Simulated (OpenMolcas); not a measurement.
# Pr³⁺: multiconfigurational calculation

Pr³⁺, among 7 point charges of −1.5 e at 2.4 Å, pentagonal bipyramid (D5h), axial distortion 0.96, whose field is part of the energies. Computed at this level: state-averaged CASSCF, active space 2 electrons in the shell 4f, basis ANO-RCC-VTZP, DKH2 scalar Hamiltonian, spin-orbit coupling by RASSI with atomic mean-field integrals (OpenMolcas).

Input file:
```
&GATEWAY
Coord
1

Pr 0.0 0.0 0.0
Basis=ANO-RCC-VTZP
Group=NoSym
NoMove
AngMom=0.0 0.0 0.0
AMFI
XField
7 Angstrom 0
2.400000 0.000000 0.000000 -1.500000
0.741641 2.282536 0.000000 -1.500000
-1.941641 1.410685 0.000000 -1.500000
-1.941641 -1.410685 0.000000 -1.500000
0.741641 -2.282536 0.000000 -1.500000
0.000000 0.000000 2.304000 -1.500000
0.000000 0.000000 -2.304000 -1.500000
&SEWARD
&RASSCF
FileOrb=start.orb
Symmetry=1
Spin=3
nActEl=2 0 0
Inactive=27
Ras2=7
CIRoot=21 21 1
SDav=21
CIMx=300
Iter=120 100
PrWF=0.3
OrbListing=Nothing
MaxOrb=0
>>> COPY $Project.JobIph JOB001
&RASSCF
FileOrb=start.orb
Symmetry=1
Spin=1
nActEl=2 0 0
Inactive=27
Ras2=7
CIRoot=28 28 1
SDav=28
CIMx=300
Iter=120 100
PrWF=0.3
OrbListing=Nothing
MaxOrb=0
CIOnly
>>> COPY $Project.JobIph JOB002
&RASSI
NrOfJobIphs=2 21 27
1 2 3 4 5 6 7 8 9 10 11 12 13 14 15 16 17 18 19 20 21
1 2 3 4 5 6 7 8 9 10 11 12 13 14 15 16 17 18 19 20 21 22 23 24 25 26 27
IphNames
JOB001
JOB002
EJob
SpinOrbit
DIPRint=1.0
SOCoupling=1000.0
Subsets=2
Property=9
'ANGMOM' 1 'ANGMOM' 2 'ANGMOM' 3 'MLTPL  1' 1 'MLTPL  1' 2 'MLTPL  1' 3
'AMFI' 1 'AMFI' 2 'AMFI' 3
SOProperty=3
'ANGMOM' 1 'ANGMOM' 2 'ANGMOM' 3
```

The file start.orb holds starting orbitals from an earlier step. A driver script formed the levels outside the program, from RASSI's spin-orbit matrix and the active-space energies, averaged over the components of each term or state.

Hardware: 1 thread of Intel Xeon (Sapphire Rapids), 64 GiB of memory available, shared host.

Launched with:
```bash
OMP_NUM_THREADS=1 MOLCAS_MEM=2252 MOLCAS_PROJECT=a pymolcas a.inp > a.log  # once for each step of the input, in one work folder
```

Log (extracts):
```
--- SEWARD ---
Basis set label: PR.ANO-RCC...8S7P5D3F2G1H.

      Electronic valence basis set:
      ------------------
      Associated Effective Charge  59.000000 au
      Associated Actual Charge     59.000000 au
      Nuclear Model: Point charge

      Shell  nPrim  nBasis  Cartesian Spherical Contaminant
         s      25       8        X
         p      22       7        X
         d      15       5                 X
         f      11       3                 X
         g       4       2                 X
         h       2       1                 X
                  Relativistic Douglas-Kroll-Hess integrals:
                    - DKH order of Hamiltonian: 2
                    - DKH order of Properties : 0
                  Atomic mean-field integrals
--- RASSCF ---
Wave function specifications:
      -----------------------------

      Number of closed shell electrons          54
      Number of electrons in active shells       2
      Max number of holes in RAS1 space          0
      Max nr of electrons in RAS3 space          0
      Number of inactive orbitals               27
      Number of active orbitals                  7
      Number of secondary orbitals              70
      Spin quantum number                      1.0
      State symmetry                             1
Orbital specifications:
      -----------------------

      Symmetry species                           1
                                                 a
      Frozen orbitals                            0
      Inactive orbitals                         27
      Active orbitals                            7
      RAS1 orbitals                              0
      RAS2 orbitals                              7
      RAS3 orbitals                              0
      Secondary orbitals                        70
      Deleted orbitals                           0
      Number of basis functions                104
      Number of CSFs                            21
      Number of root(s) required                21
      Iter CI   SX   CI       RASSCF       Energy    max ROT     max BLB   max BLB  Level Ln srch  Step   QN
          iter iter root      energy       change     param      element    value   shift minimum  type update
 Nr of preliminary CI iterations:   1
      Total energies have been shifted. Add                -9000.00 au
        1   1   16    0  -235.43167028    0.00E+00  -6.78E-02   25  41 1 -1.84E-01*  0.52   0.00    SX    NO
        2   1   16    0  -235.48484236   -5.32E-02* -2.02E-02   22  55 1  5.37E-02*  0.71   0.00    SX    NO
        3   1   13    0  -235.48989729   -5.05E-03*  3.57E-03   25  41 1 -1.57E-02*  0.67   0.00    SX    NO
        4   1   15    0  -235.49045470   -5.57E-04*  2.11E-03   25  44 1 -5.08E-03*  0.69   0.00    SX    NO
        5   1   11    0  -235.49053133   -7.66E-05* -8.63E-04   25  38 1  2.37E-03*  0.68   1.21    QN   YES
        6   1   10    0  -235.49054665   -1.53E-05*  2.93E-04   27  31 1  5.39E-04*  0.68   1.14    QN   YES
        7   1    7    0  -235.49054724   -5.94E-07*  1.72E-04   27  31 1  2.61E-04*  0.68   1.31    QN   YES
        8   1    6    0  -235.49054736   -1.23E-07*  6.17E-05   27  31 1  8.16E-05   0.68   1.37    QN   YES
        9   1    5    0  -235.49054738   -2.03E-08* -5.93E-06   25  38 1 -1.75E-05   0.68   1.13    QN   YES
       10   1    4    0  -235.49054738   -8.15E-10   2.61E-06   27  65 1  4.17E-06   0.68   1.18    QN   YES
      Convergence after 10 iterations
       11   1    4    0  -235.49054738   -5.28E-11   2.61E-06   27  65 1  1.50E-06   0.68   1.18    QN   YES
      Natural orbitals and occupation numbers for root  1
      sym 1:   0.565497   0.565497   0.409598   0.409598   0.000000   0.024905   0.024905
      Natural orbitals and occupation numbers for root  2
      sym 1:   0.022917   0.386716  -0.000000   0.386716   0.590367   0.590367   0.022917
      Natural orbitals and occupation numbers for root  3
      sym 1:   0.022917   0.386716   0.590367   0.590367   0.386716   0.022917   0.000000
::    RASSCF root number  1 Total energy:  -9235.51973608
::    RASSCF root number  2 Total energy:  -9235.51917297
::    RASSCF root number  3 Total energy:  -9235.51917297
::    RASSCF root number  4 Total energy:  -9235.51808742
::    RASSCF root number  5 Total energy:  -9235.51808721
::    RASSCF root number  6 Total energy:  -9235.51786708
::    RASSCF root number  7 Total energy:  -9235.51786708
::    RASSCF root number  8 Total energy:  -9235.51672067
::    RASSCF root number  9 Total energy:  -9235.51672067
::    RASSCF root number 10 Total energy:  -9235.51622671
::    RASSCF root number 11 Total energy:  -9235.51622671
::    RASSCF root number 12 Total energy:  -9235.49140903
::    RASSCF root number 13 Total energy:  -9235.49097637
::    RASSCF root number 14 Total energy:  -9235.49097637
::    RASSCF root number 15 Total energy:  -9235.49054053
::    RASSCF root number 16 Total energy:  -9235.49054053
::    RASSCF root number 17 Total energy:  -9235.48946316
::    RASSCF root number 18 Total energy:  -9235.48946316
::    RASSCF root number 19 Total energy:  -9235.39138357
::    RASSCF root number 20 Total energy:  -9235.39138357
::    RASSCF root number 21 Total energy:  -9235.38947319
--- RASSCF ---
Wave function specifications:
      -----------------------------

      Number of closed shell electrons          54
      Number of electrons in active shells       2
      Max number of holes in RAS1 space          0
      Max nr of electrons in RAS3 space          0
      Number of inactive orbitals               27
      Number of active orbitals                  7
      Number of secondary orbitals              70
      Spin quantum number                      0.0
      State symmetry                             1
Orbital specifications:
      -----------------------

      Symmetry species                           1
                                                 a
      Frozen orbitals                            0
      Inactive orbitals                         27
      Active orbitals                            7
      RAS1 orbitals                              0
      RAS2 orbitals                              7
      RAS3 orbitals                              0
      Secondary orbitals                        70
      Deleted orbitals                           0
      Number of basis functions                104
      Number of CSFs                            28
      Number of root(s) required                28
      Iter CI   SX   CI       RASSCF       Energy    max ROT     max BLB   max BLB  Level Ln srch  Step   QN
          iter iter root      energy       change     param      element    value   shift minimum  type update
 Nr of preliminary CI iterations:   1
        1   1    0    0 -9235.42658066    0.00E+00   0.00E+00   29  63 1 -4.70E-03*  0.00   0.00    SX    NO
      Natural orbitals and occupation numbers for root  1
      sym 1:   0.014890   0.658540   0.658540   0.014890   0.430059   0.111540   0.111540
      Natural orbitals and occupation numbers for root  2
      sym 1:   0.525448   0.407097   0.525448   0.067455  -0.000000   0.407097   0.067455
      Natural orbitals and occupation numbers for root  3
      sym 1:  -0.000000   0.525448   0.525448   0.407097   0.067455   0.067455   0.407097
::    RASSCF root number  1 Total energy:  -9235.48824328
::    RASSCF root number  2 Total energy:  -9235.48763181
::    RASSCF root number  3 Total energy:  -9235.48763181
::    RASSCF root number  4 Total energy:  -9235.48758344
::    RASSCF root number  5 Total energy:  -9235.48758344
::    RASSCF root number  6 Total energy:  -9235.48625091
::    RASSCF root number  7 Total energy:  -9235.48625091
::    RASSCF root number  8 Total energy:  -9235.48519655
::    RASSCF root number  9 Total energy:  -9235.48519655
::    RASSCF root number 10 Total energy:  -9235.42313870
::    RASSCF root number 11 Total energy:  -9235.42313870
::    RASSCF root number 12 Total energy:  -9235.42193315
::    RASSCF root number 13 Total energy:  -9235.42193315
::    RASSCF root number 14 Total energy:  -9235.41932105
::    RASSCF root number 15 Total energy:  -9235.40318698
::    RASSCF root number 16 Total energy:  -9235.40318698
::    RASSCF root number 17 Total energy:  -9235.40302011
::    RASSCF root number 18 Total energy:  -9235.40302011
::    RASSCF root number 19 Total energy:  -9235.40215552
::    RASSCF root number 20 Total energy:  -9235.40215552
::    RASSCF root number 21 Total energy:  -9235.40186131
::    RASSCF root number 22 Total energy:  -9235.40185392
::    RASSCF root number 23 Total energy:  -9235.40121814
::    RASSCF root number 24 Total energy:  -9235.40121813
::    RASSCF root number 25 Total energy:  -9235.40078673
::    RASSCF root number 26 Total energy:  -9235.39747457
::    RASSCF root number 27 Total energy:  -9235.39747457
::    RASSCF root number 28 Total energy:  -9235.23461248
--- RASSI ---
SPIN-FREE ENERGIES:
  (Shifted by EMIN (a.u.) =      -9235.5197360801)

 SF State       Relative EMIN(au)   Rel lowest level(eV)    D:o, cm**(-1)      L_eff

     1             0.0000000000        0.0000000000              0.0000         5.0
     2             0.0005631093        0.0153229856            123.5882         5.0
     3             0.0005631105        0.0153230177            123.5885         5.0
     4             0.0016486585        0.0448622835            361.8387         5.0
     5             0.0016488718        0.0448680877            361.8855         5.0
     6             0.0018689974        0.0508580106            410.1975         5.0
     7             0.0018689974        0.0508580106            410.1975         5.0
     8             0.0030154097        0.0820534790            661.8059         5.0
     9             0.0030154097        0.0820534790            661.8059         5.0
    10             0.0035093666        0.0954947299            770.2169         5.0
    11             0.0035093666        0.0954947299            770.2169         5.0
    12             0.0283270498        0.7708182935           6217.0688         3.0
    13             0.0287597111        0.7825916057           6312.0270         3.0
    14             0.0287597111        0.7825916057           6312.0270         3.0
    15             0.0291955515        0.7944514277           6407.6829         3.0
    16             0.0291955515        0.7944514277           6407.6829         3.0
    17             0.0302729157        0.8237680011           6644.1370         3.0
    18             0.0302729157        0.8237680011           6644.1370         3.0
    22             0.0314928029        0.8569628239           6911.8713         4.0
    23             0.0321042695        0.8736016777           7046.0727         4.0
    24             0.0321042701        0.8736016943           7046.0728         4.0
    25             0.0321526409        0.8749179301           7056.6890         4.0
    26             0.0321526409        0.8749179301           7056.6890         4.0
    27             0.0334851685        0.9111778532           7349.1450         4.0
    28             0.0334851685        0.9111778532           7349.1450         4.0
    29             0.0345395341        0.9398686036           7580.5515         4.0
    30             0.0345395341        0.9398686036           7580.5515         4.0
    31             0.0965973817        2.6285486630          21200.6747         2.0
    32             0.0965973828        2.6285486933          21200.6750         2.0
    33             0.0978029269        2.6613532187          21465.2613         2.0
    34             0.0978029269        2.6613532187          21465.2613         2.0
    35             0.1004150315        2.7324322069          22038.5520         2.1
    36             0.1165491003        3.1714625862          25579.5708         6.0
    37             0.1165491003        3.1714625862          25579.5708         6.0
    38             0.1167159751        3.1760034789          25616.1956         6.0
    39             0.1167159751        3.1760034789          25616.1956         6.0
    40             0.1175805648        3.1995301635          25805.9511         6.0
    41             0.1175805648        3.1995301635          25805.9511         6.0
    42             0.1178747674        3.2075358255          25870.5211         6.0
    43             0.1178821581        3.2077369350          25872.1432         6.0
Eigenvalues of complex Hamiltonian:
   -----------------------------------
  (Shifted by EMIN (a.u.) =      -9235.5197360801)

 SO State       Relative EMIN(au)   Rel lowest level(eV)    D:o, cm**(-1)     J-value

     1            -0.0119324188        0.0000000000              0.0000         4.0
     2            -0.0113240127        0.0165555725            133.5297         3.9
     3            -0.0113240116        0.0165556030            133.5299         3.9
     4            -0.0103439972        0.0432231525            348.6182         1.6
     5            -0.0103439972        0.0432231525            348.6182         1.6
     6            -0.0099822025        0.0530680881            428.0230         3.5
     7            -0.0099822025        0.0530680878            428.0230         3.5
     8            -0.0089648303        0.0807521975            651.3104         2.9
     9            -0.0089648303        0.0807521973            651.3104         2.9
    10            -0.0012871080        0.2896736628           2336.3757         5.0
    11            -0.0009543943        0.2987272659           2409.3979         4.9
    12            -0.0009543932        0.2987272962           2409.3981         4.9
    13            -0.0001583632        0.3203883753           2584.1065         4.6
    14            -0.0001583632        0.3203883750           2584.1065         4.6
    15             0.0000693109        0.3265837014           2634.0752         1.8
    16             0.0000694974        0.3265887766           2634.1161         1.8
    17             0.0008153108        0.3468833927           2797.8032         4.1
    18             0.0008153108        0.3468833929           2797.8032         4.1
    19             0.0012274705        0.3580988305           2888.2619         3.3
    20             0.0012274705        0.3580988305           2888.2619         3.3
    21             0.0093530171        0.5792062180           4671.6132         6.0
    22             0.0097036941        0.5887486257           4748.5779         5.9
    23             0.0097036953        0.5887486572           4748.5782         5.9
    24             0.0105468267        0.6116914312           4933.6241         5.7
    25             0.0105468267        0.6116914310           4933.6241         5.7
    26             0.0107657598        0.6176489047           4981.6744         2.0
    27             0.0107657598        0.6176489047           4981.6744         2.0
    28             0.0114903173        0.6373651180           5140.6964         5.2
    29             0.0114903173        0.6373651179           5140.6964         5.2
    30             0.0122029702        0.6567573917           5297.1056         4.6
    31             0.0122029702        0.6567573917           5297.1056         4.6
    32             0.0123587566        0.6609965551           5331.2968         3.6
    33             0.0123587971        0.6609976572           5331.3056         3.6
    34             0.0203492927        0.8784301201           7085.0167         2.0
    35             0.0205863414        0.8848805433           7137.0429         1.1
    36             0.0205863414        0.8848805433           7137.0429         1.1
    37             0.0209542598        0.8948921144           7217.7917         1.8
    38             0.0209542600        0.8948921195           7217.7917         1.8
    39             0.0263996739        1.0430693800           8412.9219         4.0
    40             0.0265717393        1.0477515180           8450.6859         3.7
    41             0.0265717396        1.0477515274           8450.6860         3.7
Weights of the five most important spin-orbit-free states for each spin-orbit state.

 SO State  Total energy (au)           Spin-free states, spin, and weights
 -------------------------------------------------------------------------------------------------------
    1        -0.011932       1 1.0  0.4572    2 1.0  0.2585    3 1.0  0.2585   22 0.0  0.0253   12 1.0  0.0002
    2        -0.011324       2 1.0  0.4464    1 1.0  0.2141    7 1.0  0.1569    6 1.0  0.1569   23 0.0  0.0250
    3        -0.011324       3 1.0  0.4464    1 1.0  0.2141    6 1.0  0.1569    7 1.0  0.1569   24 0.0  0.0250
    4        -0.010344       4 1.0  0.4178    5 1.0  0.4178   10 1.0  0.0620   11 1.0  0.0616   26 0.0  0.0133
    5        -0.010344       4 1.0  0.4178    5 1.0  0.4178   11 1.0  0.0620   10 1.0  0.0616   25 0.0  0.0133
    6        -0.009982       7 1.0  0.3960    9 1.0  0.2137    8 1.0  0.2137    3 1.0  0.0734    2 1.0  0.0734
    7        -0.009982       6 1.0  0.3960    8 1.0  0.2137    9 1.0  0.2137    3 1.0  0.0734    2 1.0  0.0734
    8        -0.008965      11 1.0  0.3043   10 1.0  0.3043    9 1.0  0.2886    6 1.0  0.0343    7 1.0  0.0343
    9        -0.008965      10 1.0  0.3043   11 1.0  0.3043    8 1.0  0.2886    7 1.0  0.0343    6 1.0  0.0343
   10        -0.001287       2 1.0  0.5000    3 1.0  0.5000   16 1.0  0.0000   15 1.0  0.0000   19 1.0  0.0000
   11        -0.000954       1 1.0  0.5014    7 1.0  0.2442    6 1.0  0.2442    3 1.0  0.0099   24 0.0  0.0003
   12        -0.000954       1 1.0  0.5014    6 1.0  0.2442    7 1.0  0.2442    2 1.0  0.0099   23 0.0  0.0003
```

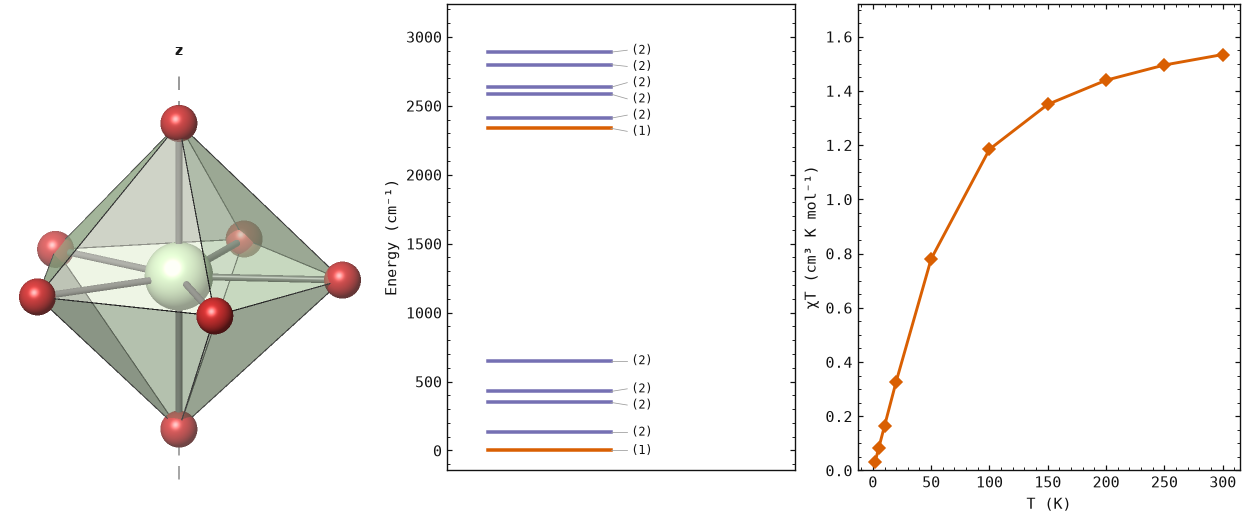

Pr³⁺ (4f²) among 7 point charges of −1.5 e at 2.4 Å, arranged as: pentagonal bipyramid (D5h), axial distortion 0.96, with its levels and susceptibility. Labels give the representation in O, Td, D4 or D3 as the site allows (double group for half-integer spin) where it could be assigned and, in brackets, the degeneracy; spin-free states, where drawn, share the zero of the spin-orbit levels. Powder susceptibility by Van Vleck's formula. The ground level is non-degenerate, 97 % from states of spin multiplicity 3 (of the 28 states of multiplicity 1, 27 enter the spin-orbit step), effective J = 4.00, with |mJ| = 0 the largest share (100 %). The next level lies at 134 cm⁻¹. The lowest J multiplet spreads over 651 cm⁻¹. χT is 0.0328 cm³ K mol⁻¹ at 2 K and 1.53 at 300 K, an effective moment of 3.50 μB.

Summary:

- outcome: converged
- energy of the lowest spin-free term: −9235.51974 hartree
- energy of the lowest spin-orbit level: −9235.53167 hartree
- largest spread among components of a term: 0.0 cm⁻¹
- wall time: 22 s

Remarks:

Without dynamic correlation the splittings between terms come out too large, often by 20 to 50 %. Caveats: point charges have no covalency.
